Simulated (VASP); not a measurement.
# Neighbours in Nb₃Si, shell by shell

Nb₃Si, cubic, space group Pm3̄m (No. 221), with a = 4.026 Å. The picture shows the structure after relaxing cell and atoms with PBEsol in VASP.

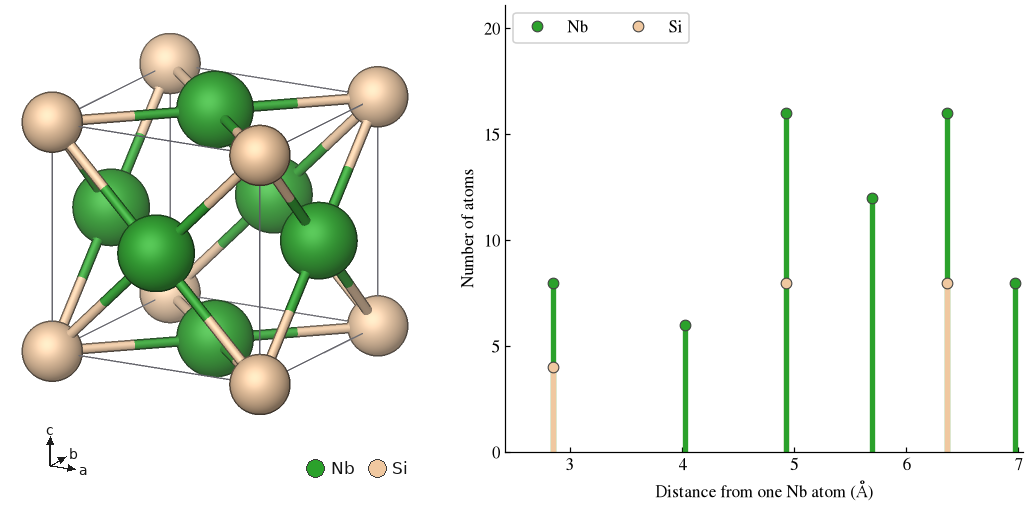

Counting outward from one Nb, the atoms come in shells: 8 Nb at 2.85 Å, 4 Si at 2.85 Å, 6 Nb at 4.03 Å and 8 Si at 4.93 Å. A pair distribution function has its peaks at these distances, each broadened by the atoms' motion. The nearest atoms are Nb themselves.

| distance (Å) | element | atoms |
| --- | --- | --- |
| 2.847 | Nb | 8 |
| 2.847 | Si | 4 |
| 4.026 | Nb | 6 |
| 4.931 | Si | 8 |
| 4.931 | Nb | 16 |
| 5.694 | Nb | 12 |
| 6.366 | Nb | 16 |
| 6.366 | Si | 8 |
| 6.974 | Nb | 8 |

Cost of the run (VASP, cell relaxation, PBEsol, Nb3Si, 4 atoms, k-mesh 12×12×12, cutoff 520 eV): 2.4 min of wall time on 4 MPI ranks of Intel Xeon Platinum 8488C (Sapphire Rapids), shared host.
